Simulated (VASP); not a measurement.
# The band structure of PbTe by LDA, PBE and r²SCAN

PbTe in the cubic space group Fm3̄m, with a = 6.462 Å. The same cell and path were run with LDA, PBE and r²SCAN in VASP. Each set has its zero at its own valence-band top.

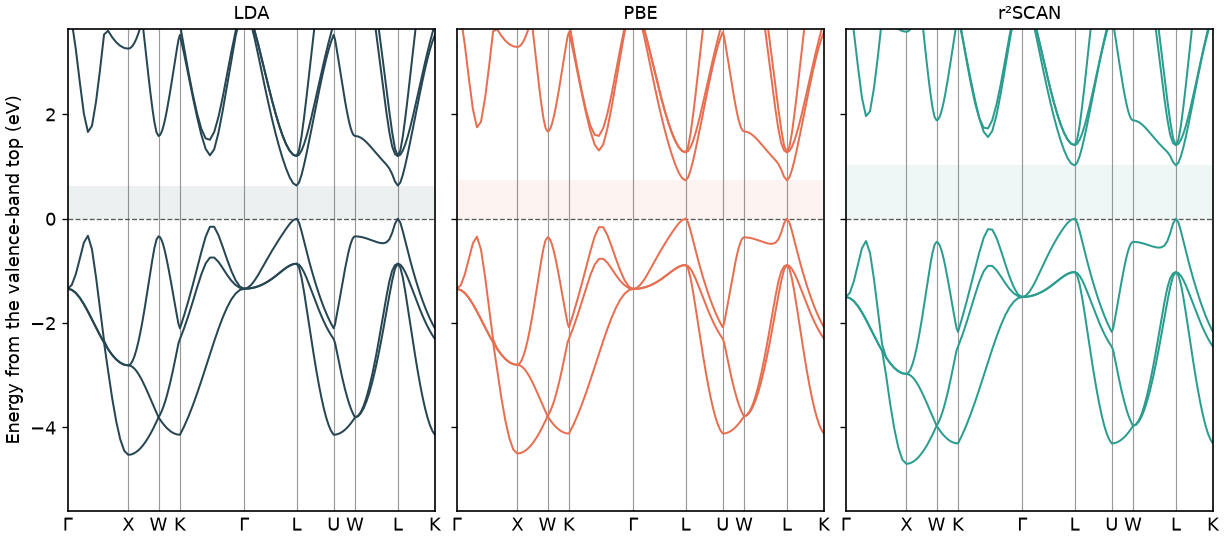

| functional | gap on the path (eV) | smallest vertical gap (eV) | valence top | conduction bottom |
| --- | --- | --- | --- | --- |
| LDA | 0.64 | 0.64 | L | L |
| PBE | 0.73 | 0.73 | L | L |
| r²SCAN | 1.02 | 1.02 | L | L |

r²SCAN gives the widest gap on this path, 1.02 eV, and LDA the narrowest, 0.64 eV: 0.38 eV apart. Both band edges stay at the same points. No spin–orbit coupling is included, which for Pb and Te changes the bands noticeably.

Unless a measurement is named, the values are calculated.

Measured cost of the runs behind these results (VASP, SCF and bands, TePb, 2 atoms, k-mesh 4×4×4, cutoff 400 eV), all on 4 MPI ranks of Intel Xeon Platinum 8488C (Sapphire Rapids), shared host:

| level | wall time |
| --- | --- |
| LDA | 36 s |
| PBE | 41 s |
| r2SCAN | 1.7 min |
